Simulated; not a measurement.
# Optical response of MoTe₂

MoTe₂ in the hexagonal space group P6₃/mmc, with a = 3.518 Å and c = 13.974 Å. The program computed the response with PBEsol and spin–orbit coupling, for independent particles, on a mesh of 9 × 9 × 2 k-points with the bands interpolated in between, with Gaussian lines of 0.17 eV full width.

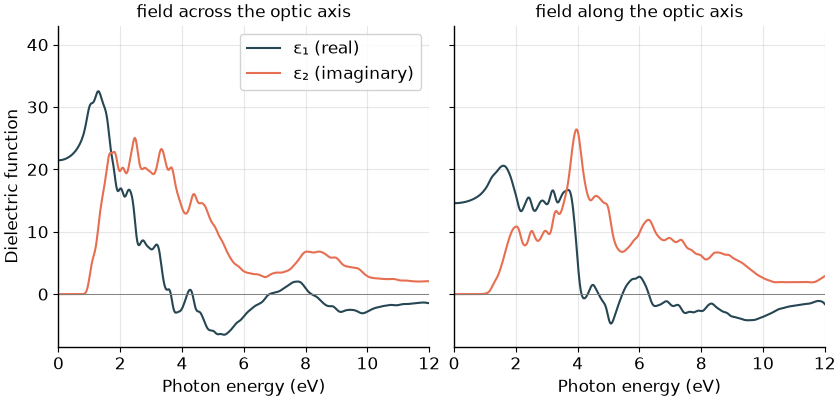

With the ions held still, the dielectric constant at zero frequency is 21.46 with the field across the optic axis; its root, 4.63, is the refractive index between the lattice vibrations and the gap. ε₂ is largest at 2.5 eV, where it reaches 25.0, with further clear peaks at 1.8, 3.3 and 4.4 eV. ε₁ first turns negative at 3.6 eV. With the field along the optic axis, ε₁ starts from 14.58 (an index of 3.82). ε₂ is largest at 4.0 eV, where it reaches 26.4, with further clear peaks at 2.0 and 6.3 eV. ε₁ first turns negative at 4.1 eV. The smallest vertical gap is 0.97 eV; what little ε₂ shows below it comes from the line width.

Local fields are left out. The smallest gap of all, 0.74 eV, is indirect; the weak absorption that sets in there needs phonons and is missing here. PBEsol as a rule gives too small gaps, so direct absorption probably starts at a higher energy in the real crystal.

Run time: 71 min on 4 threads of Intel Xeon at 2.50GHz (Skylake/Cascade Lake), shared host (SCF, optical response and bands, PBEsol, spin-orbit, Te2Mo, 6 atoms, k-mesh 7×7×2, cutoff 420 eV, dense mesh 9×9×2).
